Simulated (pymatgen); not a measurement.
# ZnGeAs₂ seen with X-rays and with neutrons

ZnGeAs₂, tetragonal, space group P4̄m2 (No. 115), a = 4.046 Å and c = 5.752 Å (computed by DFT). The two patterns below are simulations from the same structure, for Co Kα₁ radiation (1.7890 Å) and neutrons of 2.41 Å (without magnetic scattering). The axis Q = 4π sin θ/λ doesn’t depend on the wavelength, so lines of the same planes stand at the same place.

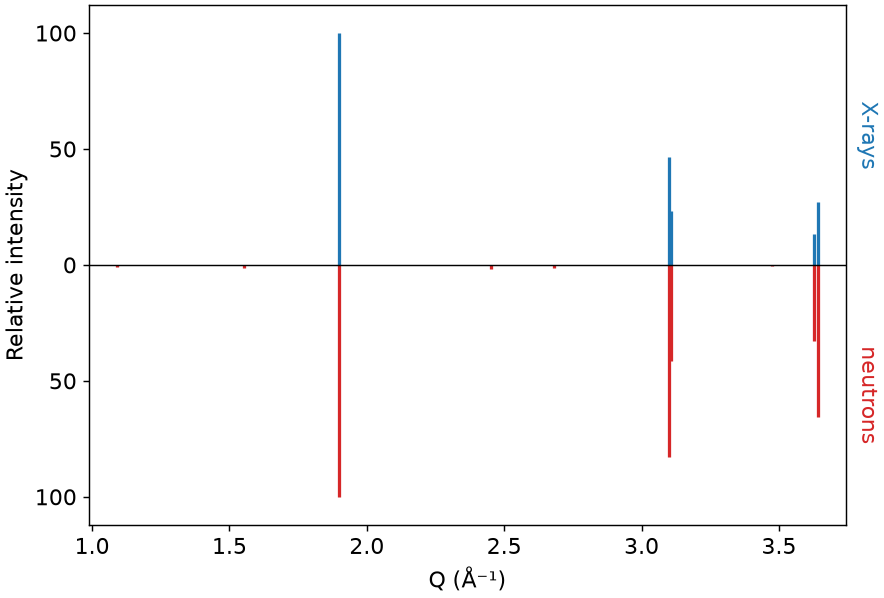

(101), at d = 3.309 Å, is the strongest line with both in the range shown. (211) goes from 27 % with X-rays to 66 % with neutrons. X-rays scatter from electrons, so As with 33 of them outweighs Zn with 30, and the atoms' scattering falls off towards high Q. Neutrons scatter from nuclei, without such a fall-off, and with scattering lengths that have nothing to do with the number of electrons: 6.6 fm for As, 8.2 fm for Ge and 5.7 fm for Zn. The X-ray pattern was computed with a B factor of 0.4 Å², the neutron pattern with B factors of 0.5 to 0.7 Å². Both patterns are scaled to their strongest line in the range shown; lines under about 0.5 % are missing. Whether ZnGeAs₂ takes this structure at room conditions isn't tested here.

What the underlying runs cost (pymatgen, ZnGeAs2), all on 1 thread of Arm Neoverse V2, shared host:

| run | wall time |
| --- | --- |
| X-ray powder pattern | 1.2 s |
| neutron powder pattern | 1.2 s |
